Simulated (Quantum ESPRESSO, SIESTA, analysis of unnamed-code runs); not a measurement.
# Levels of V_Cl in KCl (Fm-3m), rung by rung (SIESTA), part 2 of 5

We place the charge-transition levels of V_Cl in KCl (Fm-3m) with atom-centred orbitals, then repeat the energies at other levels of method to see what holds. Model: a cell of 64 host atoms with 1 Cl taken out.

SIESTA 5.4.2; SIESTA numerical-orbital DFT, PBEsol, DZP basis, PseudoDojo 0.4.1 potentials converted to PSML; charged supercells in a uniform background, point-charge correction with alignment at far sites.

So far. Step 2 (Band edges): The gap at this level is 4.89 eV.

**3. Relaxing each charge state**

Level of this step: SIESTA numerical-orbital DFT, PBEsol, DZP basis, PseudoDojo 0.4.1 potentials converted to PSML; relaxation of all atoms of a defect supercell (SIESTA).

Each state starts from the atoms near the defect displaced at random, so that no symmetry of the ideal site is imposed. An odd electron count needs spin polarisation, and the total moment is held fixed to keep the state apart from its neighbours in spin. Basis functions without a nucleus stand at the vacant site, for electrons that may collect there. Charge 0 is shown in full.

Input file defect.fdf:

```
SystemName                      K32Cl31
SystemLabel                     defect
NumberOfSpecies                 3
NumberOfAtoms                   64
%block ChemicalSpeciesLabel
  1   19 K
  2   17 Cl
  3  -17 Cl_ghost
%endblock ChemicalSpeciesLabel
LatticeConstant                 1.0 Ang
%block LatticeVectors
    12.668644000     0.000284000     0.000284000
     0.000284000    12.668644000     0.000284000
     0.000284000     0.000284000    12.668644000
%endblock LatticeVectors
AtomicCoordinatesFormat         Fractional
%block AtomicCoordinatesAndAtomicSpecies
     0.000000000     0.000000000     0.000000000  1
     0.000000000     0.250000000     0.250000000  1
     0.250000000     0.000000000     0.250000000  1
     0.250000000     0.250000000     0.000000000  1
     0.000000000     0.000000000     0.250000000  2
     0.000000000     0.250000000     0.000000000  2
     0.250000000     0.000000000     0.000000000  2
     0.252431961     0.248048012     0.247580766  2
     0.000000000     0.000000000     0.500000000  1
     0.000000000     0.250000000     0.750000000  1
     0.250000000     0.000000000     0.750000000  1
     0.251010035     0.253743083     0.500738482  1
     0.000000000     0.000000000     0.750000000  2
    -0.001888444     0.249802425     0.503460088  2
     0.250000000     0.000000000     0.500000000  2
     0.253754458     0.250168638     0.751204980  2
     0.000000000     0.500000000     0.000000000  1
     0.000000000     0.750000000     0.250000000  1
     0.246888675     0.502380765     0.250478707  1
     0.250000000     0.750000000     0.000000000  1
     0.002984512     0.499627442     0.247444332  2
     0.000000000     0.750000000     0.000000000  2
     0.250000000     0.500000000     0.000000000  2
     0.248261267     0.751301544     0.253295448  2
    -0.003167959     0.501191515     0.497969936  1
     0.000000000     0.750000000     0.750000000  1
     0.253227338     0.501583141     0.748370567  1
     0.250724775     0.746988346     0.497554353  1
    -0.002202974     0.502733006     0.748195819  2
    -0.002690691     0.752817825     0.499369456  2
     0.252418759     0.753110303     0.749772159  2
     0.500000000     0.000000000     0.000000000  1
     0.500000000     0.250000000     0.250000000  1
     0.750000000     0.000000000     0.250000000  1
     0.750000000     0.250000000     0.000000000  1
     0.500000000     0.000000000     0.250000000  2
     0.500000000     0.250000000     0.000000000  2
     0.750000000     0.000000000     0.000000000  2
     0.750000000     0.250000000     0.250000000  2
     0.500000000     0.000000000     0.500000000  1
     0.500000000     0.250000000     0.750000000  1
     0.750000000     0.000000000     0.750000000  1
     0.750000000     0.250000000     0.500000000  1
     0.500000000     0.000000000     0.750000000  2
     0.497201168     0.248939794     0.502572932  2
     0.750000000     0.000000000     0.500000000  2
     0.750000000     0.250000000     0.750000000  2
     0.500000000     0.500000000     0.000000000  1
     0.500000000     0.750000000     0.250000000  1
     0.750000000     0.500000000     0.250000000  1
     0.750000000     0.750000000     0.000000000  1
     0.503646731     0.498537413     0.249626372  2
     0.500000000     0.750000000     0.000000000  2
     0.750000000     0.500000000     0.000000000  2
     0.750000000     0.750000000     0.250000000  2
     0.496789314     0.497826472     0.499263015  1
     0.500000000     0.750000000     0.750000000  1
     0.750000000     0.500000000     0.750000000  1
     0.750000000     0.750000000     0.500000000  1
     0.502169631     0.501759188     0.752788097  2
     0.500148893     0.746081666     0.500448944  2
     0.750000000     0.500000000     0.500000000  2
     0.750000000     0.750000000     0.750000000  2
     0.250000000     0.500000000     0.500000000  3
%endblock AtomicCoordinatesAndAtomicSpecies
%block kgrid.MonkhorstPack
    1   0   0  0.25
    0   1   0  0.25
    0   0   1  0.25
%endblock kgrid.MonkhorstPack
XC.Functional                   GGA
XC.Authors                      PBEsol
PAO.BasisSize                   DZP
PAO.EnergyShift                 0.005 Ry
Mesh.Cutoff                     300 Ry
Spin                            polarized
%block DM.InitSpin
    12   0.200
    19   0.200
    25   0.200
    27   0.200
    28   0.200
%endblock DM.InitSpin
Spin.Fix                        true
Spin.Total                      1.0
OccupationFunction              FD
ElectronicTemperature           0.01 eV
MaxSCFIterations                150
SCF.MustConverge                true
SCF.Mixer.Method                Pulay
SCF.Mixer.Weight                0.1
SCF.Mixer.History               10
SCF.DM.Tolerance                3.0e-4
SCF.H.Tolerance                 3.0e-3 eV
WriteForces                     true
Charge.Mulliken                 end
SaveRho                         true
SaveElectrostaticPotential      true
Charge.Hirshfeld                end
Charge.Voronoi                  end
MD.TypeOfRun                    Broyden
MD.Steps                        90
MD.MaxForceTol                  0.04 eV/Ang
MD.MaxDispl                     0.15 Ang
WriteCoorStep                   true
AtomCoorFormatOut               Fractional
%block Geometry.Constraints
  atom [64]
%endblock Geometry.Constraints
```

Started as:

```bash
$ OMP_NUM_THREADS=1 siesta defect.fdf > defect.out
```

What it wrote:

```text
Version         : 5.4.2

                           ***********************
                           *  WELCOME TO SIESTA  *
                           ***********************

[...]
reinit: Reading from file defect.fdf

reinit: -----------------------------------------------------------------------
reinit: System Name: K32Cl31
reinit: -----------------------------------------------------------------------
reinit: System Label: defect
reinit: -----------------------------------------------------------------------

[...]
initatom: Reading input for the pseudopotentials and atomic orbitals ----------
Species number:   1 Atomic number:   19 Label: K
Species number:   2 Atomic number:   17 Label: Cl
Species number:   3 Atomic number:  -17 Label: Cl_ghost (floating PAOs)

[... pseudopotential checks and orbital generation ...]

prinput: Basis input

PAO.BasisType split

%block ChemicalSpeciesLabel
    1   19 K                       # Species index, atomic number, species label
    2   17 Cl                      # Species index, atomic number, species label
    3  -17 Cl_ghost                # Species index, atomic number, species label
%endblock ChemicalSpeciesLabel

%block PAO.Basis                 # Define Basis set
# WARNING: This information might be incomplete!
K                     4                    # Species label, number of l-shells
 n=3   0   1                         # n, l, Nzeta
   3.714
   1.000
 n=4   0   2                         # n, l, Nzeta
  10.978      8.237
   1.000      1.000
 n=3   1   1                         # n, l, Nzeta
   4.378
   1.000
 n=4   1   1                         # n, l, Nzeta
  10.978
   1.000
Cl                    2                    # Species label, number of l-shells
 n=3   0   2                         # n, l, Nzeta
   4.413      2.893
   1.000      1.000
 n=3   1   2 P   1                   # n, l, Nzeta, Polarization, NzetaPol
   5.490      3.619
   1.000      1.000
Cl_ghost              2                    # Species label, number of l-shells
 n=3   0   2                         # n, l, Nzeta
   4.413      2.893
   1.000      1.000
 n=3   1   2 P   1                   # n, l, Nzeta, Polarization, NzetaPol
   5.490      3.619
   1.000      1.000
%endblock PAO.Basis

prinput: ----------------------------------------------------------------------

coor:   Atomic-coordinates input format  =     Fractional

[...]
siesta: System type = bulk

initatomlists: Number of atoms, orbitals, and projectors:     64   704  1134

[... echo of the settings ...]

siesta: k-grid: Number of k-points = 1
siesta: k-points from Monkhorst-Pack grid
siesta: k-cutoff (effective) =     6.334 Ang
siesta: k-point supercell and displacements
siesta: k-grid:     1     0     0      0.250
siesta: k-grid:     0     1     0      0.250
siesta: k-grid:     0     0     1      0.250

diag: Algorithm                                     = D&C
diag: Absolute tolerance                            =  0.100E-15
diag: Orthogonalization factor                      =  0.100E-05

superc: Internal auxiliary supercell:     3 x     3 x     3  =      27
superc: Number of atoms, orbitals, and projectors:   1728  19008  30618

siesta: Constraint (1): pos
  [ 64 ]

                     ====================================
                        Begin Broyden opt. move =      0
                     ====================================

[...]
superc: Internal auxiliary supercell:     3 x     3 x     3  =      27
superc: Number of atoms, orbitals, and projectors:   1728  19008  30618

outcell: Unit cell vectors (Ang):
       12.668644    0.000284    0.000284
        0.000284   12.668644    0.000284
        0.000284    0.000284   12.668644

outcell: Cell vector modules (Ang)   :   12.668644   12.668644   12.668644
outcell: Cell angles (23,13,12) (deg):     89.9974     89.9974     89.9974
outcell: Cell volume (Ang**3)        :   2033.2482
[...]
Initializing Density Matrix...

[...]
DM filled with atomic data (user-defined):

InitMesh: MESH = 144 x 144 x 144 = 2985984
InitMesh: Mesh cutoff (required, used) =   300.000   357.081 Ry

[...]
iscf     Eharris(eV)        E_KS(eV)     FreeEng(eV)     dDmax     Ef_up Ef_dn(eV) dHmax(eV)
   scf:    1   -40033.181573   -40010.442176   -40010.442176  0.361519 -3.119835 -3.758695  2.707461
[...]
scf:    2   -40015.048726   -40012.812955   -40012.812955  0.020513 -3.195743 -3.829279  2.152147
[...]
scf:    3   -40019.231151   -40016.948209   -40016.948209  0.083059 -2.980776 -3.937141  1.549159
[...]
scf:    4   -40017.074165   -40017.015564   -40017.015564  0.008275 -2.849084 -3.805543  1.237732
[...]
scf:    5   -40017.118553   -40017.077833   -40017.077833  0.015532 -3.088609 -3.721770  0.117537
[...]
scf:    6   -40017.081932   -40017.082420   -40017.082420  0.002401 -2.789415 -4.070372  0.156011
[...]
scf:    7   -40017.083555   -40017.083205   -40017.083205  0.000951 -2.771838 -4.052811  0.066952
[...]
scf:    8   -40017.083716   -40017.083524   -40017.083524  0.001503 -2.753768 -4.034934  0.025969
[...]
scf:    9   -40017.083556   -40017.083546   -40017.083546  0.000163 -2.756696 -4.037882  0.009124
[...]
scf:   10   -40017.083518   -40017.083536   -40017.083536  0.000163 -2.753184 -4.034411  0.011982
[...]
Number of DMs in history: 1
 DM extrapolation coefficients:
1   1.00000
New DM after history re-use:

[...]
iscf     Eharris(eV)        E_KS(eV)     FreeEng(eV)     dDmax     Ef_up Ef_dn(eV) dHmax(eV)
   scf:    1   -40017.140916   -40017.138820   -40017.138820  0.023102 -2.999863 -3.634105  0.015958
[...]
scf:    2   -40017.138512   -40017.138755   -40017.138755  0.000404 -2.995607 -3.629839  0.021294
[...]
scf:    3   -40017.138911   -40017.138864   -40017.138864  0.000234 -2.998015 -3.632247  0.000549
     spin moment: {S} , |S| = {        0.0        0.0    1.00000 }     1.00000

SCF Convergence by DM+H criterion
[...]
SCF cycle converged after 3 iterations

[...]
siesta: E_KS(eV) =           -40017.1389

siesta: Atomic forces (eV/Ang):
     1   -0.000115    0.001266    0.002298
     2   -0.004212    0.016484   -0.002665
     3    0.002255   -0.002407   -0.007064
     4   -0.004333    0.002278    0.006125
     5    0.002552    0.000732    0.002959
     6    0.003054   -0.001103    0.001954
     7    0.002444    0.009241   -0.004155
     8   -0.009936    0.002014    0.006785
     9   -0.012284    0.000264   -0.002199
    10    0.000784    0.004588   -0.012405
[...]
60   -0.007000   -0.009882   -0.004957
    61   -0.002043    0.038627    0.004513
    62   -0.000829    0.002700    0.005544
    63    0.006957    0.000647   -0.000958
    64    0.000812   -0.000046    0.000184
   Tot    0.001829    0.001685    0.001040
   Max    0.038627
   Res    0.008578    sqrt( Sum f_i^2 / 3N )
   Max    0.038627    constrained

Stress tensor Voigt[x,y,z,yz,xz,xy] (kbar):       -0.78       -0.69       -0.74        0.10        0.09        0.10
[...]
outcoor: Relaxed atomic coordinates (fractional):
   -0.00000571    0.00000821   -0.00003571   1       1  K
    0.00049732    0.24954054    0.25031899   1       2  K
    0.25003119    0.00018841    0.25014043   1       3  K
    0.25032017    0.24991877   -0.00019893   1       4  K
   -0.00006394    0.00026381    0.24992888   2       5  Cl
    0.00002911    0.25013060   -0.00003411   2       6  Cl
    0.24989565   -0.00021114    0.00009412   2       7  Cl
    0.25070212    0.25013279    0.24965168   2       8  Cl
    0.00006983    0.00045525    0.50013113   1       9  K
    0.00049541    0.25054202    0.75063210   1      10  K
    0.25024287    0.00073503    0.74980631   1      11  K
    0.24935240    0.24973377    0.50021962   1      12  K
    0.00008250    0.00017646    0.75018880   2      13  Cl
   -0.00031196    0.25071843    0.50102571   2      14  Cl
    0.25000150    0.00020216    0.49986957   2      15  Cl
    0.25133023    0.25109694    0.75036866   2      16  Cl
   -0.00012397    0.50004215   -0.00128732   1      17  K
   -0.00063430    0.75055379    0.24976144   1      18  K
[...]
0.00065152    0.49980119    0.24912596   2      21  Cl
    0.00022322    0.74993145    0.00009457   2      22  Cl
[...]
0.74993682    0.74996034   -0.00015012   1      51  K
[...]
0.75008891    0.74989057    0.24997072   2      55  Cl
    0.50068775    0.49844688    0.50003727   1      56  K
    0.50075673    0.75051006    0.75014048   1      57  K
    0.75004932    0.50019173    0.75006444   1      58  K
    0.74928891    0.75005263    0.50016370   1      59  K
    0.50093168    0.50064734    0.75066449   2      60  Cl
    0.49972618    0.74757276    0.49992016   2      61  Cl
    0.74891421    0.49971651    0.49958527   2      62  Cl
    0.75006850    0.75021061    0.75005257   2      63  Cl
    0.25000000    0.50000000    0.50000000   3      64  Cl_ghost

[...]
siesta: Final energy (eV):
siesta:  Band Struct. =   -8719.051742
siesta:       Kinetic =   13636.508131
siesta:       Hartree =    8822.323947
[...]
siesta:         Exch. =   -8542.978040
siesta:         Corr. =    -740.295273
[...]
siesta:   Exch.-corr. =   -9283.273313
siesta:  Ion-electron =  -31536.629529
siesta:       Ion-ion =  -21656.068100
[...]
siesta:         Total =  -40017.138864
siesta:      Fermi_up =      -2.998015
siesta:      Fermi_dn =      -3.632247

siesta: Stress tensor (static) (eV/Ang**3):
siesta:    -0.000489    0.000064    0.000058
siesta:     0.000064   -0.000430    0.000060
siesta:     0.000058    0.000060   -0.000463

siesta: Cell volume =       2033.248198 Ang**3

siesta: Pressure (static):
siesta:                Solid            Molecule  Units
siesta:           0.00000502          0.00000434  Ry/Bohr**3
siesta:           0.00046082          0.00039853  eV/Ang**3
siesta:           0.73832179          0.63852062  kBar

[...]
mulliken: Qtot =      253.000

[...]
mulliken: Qtot =      252.000

Mulliken Atomic Populations:
Atom #   charge [q] valence [e]      Sz [e]  Species
     1     0.405994    8.594006   -0.000987  K
     2     0.426609    8.573391   -0.035550  K
     3     0.390686    8.609314    0.017856  K
     4     0.391213    8.608787    0.017628  K
     5    -0.405369    7.405369    0.000107  Cl
     6    -0.404634    7.404634    0.000109  Cl
     7    -0.404870    7.404870    0.000177  Cl
     8    -0.398987    7.398987    0.003139  Cl
     9     0.391068    8.608932    0.017897  K
    10     0.431516    8.568484   -0.041648  K
    11     0.391206    8.608794    0.017941  K
    12     0.320223    8.679777    0.177794  K
    13    -0.404965    7.404965    0.000111  Cl
    14    -0.398744    7.398744    0.003141  Cl
    15    -0.405947    7.405947    0.000771  Cl
    16    -0.398717    7.398717    0.002857  Cl
    17     0.390872    8.609128    0.017639  K
    18     0.431714    8.568286   -0.041340  K
[...]
21    -0.398786    7.398786    0.003152  Cl
    22    -0.404684    7.404684    0.000111  Cl
[...]
51     0.407013    8.592987   -0.000956  K
[...]
55    -0.405057    7.405057    0.000112  Cl
    56     0.324785    8.675215    0.171389  K
    57     0.426414    8.573586   -0.034390  K
    58     0.392308    8.607692    0.017427  K
    59     0.392437    8.607563    0.017485  K
    60    -0.399567    7.399567    0.003067  Cl
    61    -0.399182    7.399182    0.003167  Cl
    62    -0.407592    7.407592    0.000787  Cl
    63    -0.405388    7.405388    0.000108  Cl
    64     6.966994    0.033006    0.028539  Cl_ghost
 Total     7.000000                1.000000

[...]
Job completed
```

The steps and moves of this run count from the displaced start.

Relaxation path:

```csv
step,energy less that of the first step (eV),largest force (eV/Å)
0,0.0000,0.1828
1,-0.0062,0.1727
2,-0.0548,0.0423
3,-0.0554,0.0389
```

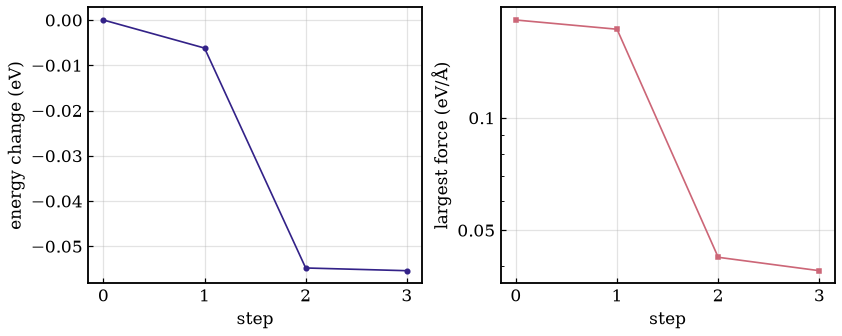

Energy and largest force along the relaxation.

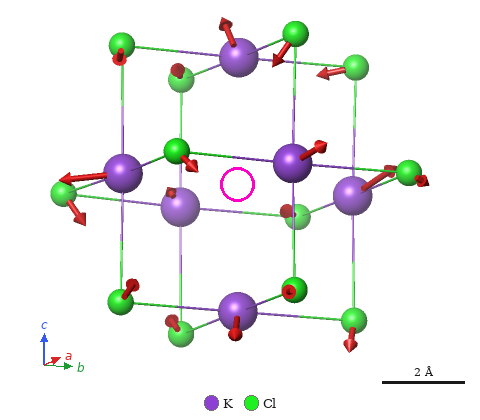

Displacements in the relaxation near the centre, exaggerated; the longest in the cell stands for 0.06 Å. A ring marks the centre wherever it is empty.

The atoms that moved most (Å):

```csv
atom,dx,dy,dz,length
K28,-0.012,0.049,0.032,0.060
K19,0.042,-0.023,-0.033,0.059
K12,-0.021,-0.051,-0.007,0.055
K56,0.049,0.008,0.010,0.051
K27,-0.024,-0.003,0.037,0.044
Cl8,-0.022,0.026,0.026,0.043
Cl52,-0.039,0.012,0.005,0.041
Cl14,0.020,0.012,-0.031,0.039
```

Neighbours of the ideal centre at the end:

```csv
atom,distance (Å)
K12,3.171
K56,3.176
K28,3.178
K27,3.184
K19,3.194
K25,3.218
Cl61,4.455
Cl29,4.465
Cl45,4.472
Cl16,4.472
Cl24,4.475
Cl14,4.476
Cl31,4.481
Cl8,4.481
Cl21,4.481
Cl52,4.483
```

Energies on the run's own zero. States near gap, by row:

```csv
spin,k,band,energy (eV),filled by count
up,0,249,-8.014,1
up,0,250,-8.004,1
up,0,251,-7.949,1
up,0,252,-7.949,1
up,0,253,-3.813,1
up,0,254,-2.512,0
up,0,255,-1.982,0
up,0,256,-1.979,0
up,0,257,-1.575,0
down,0,248,-8.012,1
down,0,249,-8.012,1
down,0,250,-8.002,1
down,0,251,-7.947,1
down,0,252,-7.947,1
down,0,253,-3.13,0
down,0,254,-2.393,0
down,0,255,-1.915,0
down,0,256,-1.912,0
```

The states that were run, at one point at (¼, ¼, ¼), on 1 MPI rank of Arm Neoverse V2, shared host:

```csv
charge,moment (μB),outcome,structures computed,largest displacement of a host atom from its site (Å),lowest empty less highest filled level (eV)
−1,0,converged,5,0.08,0.79
0,1,converged,4,0.05,0.68
+1,0,converged,10,0.20,4.62
```

Against the host's sites the lattice moves most at charge +1 (0.20 Å); the smallest move among the states is 0.05 Å.

(Part 2 of 5 ends here.)

[Logs are printed without paths, hosts, clocks, repeated set-up lines and the standing remarks that a program may print on its own settings, such as how far it seeks lower states.]

[Hosts, paths, dates, database ids (printed as entryN), source tags and the programs' standing remarks are cut or masked in the printed files.]

[For some hosts the program warned that the k-mesh of the response run may be too coarse for force constants and the static dielectric constant; such warnings are not shown here.]

[Charge tables in the logs are Mulliken or Hirshfeld populations, whose sizes and signs can differ; where basis functions stand at a vacancy, SIESTA counts their charge against the missing atom's valence.]

[In relaxation paths of CP2K, step 0 can be the structure after the first move, since the trajectory file begins there, and the last row can be the final structure solved once more.]

[This study's Quantum ESPRESSO runs used version 7.5.]
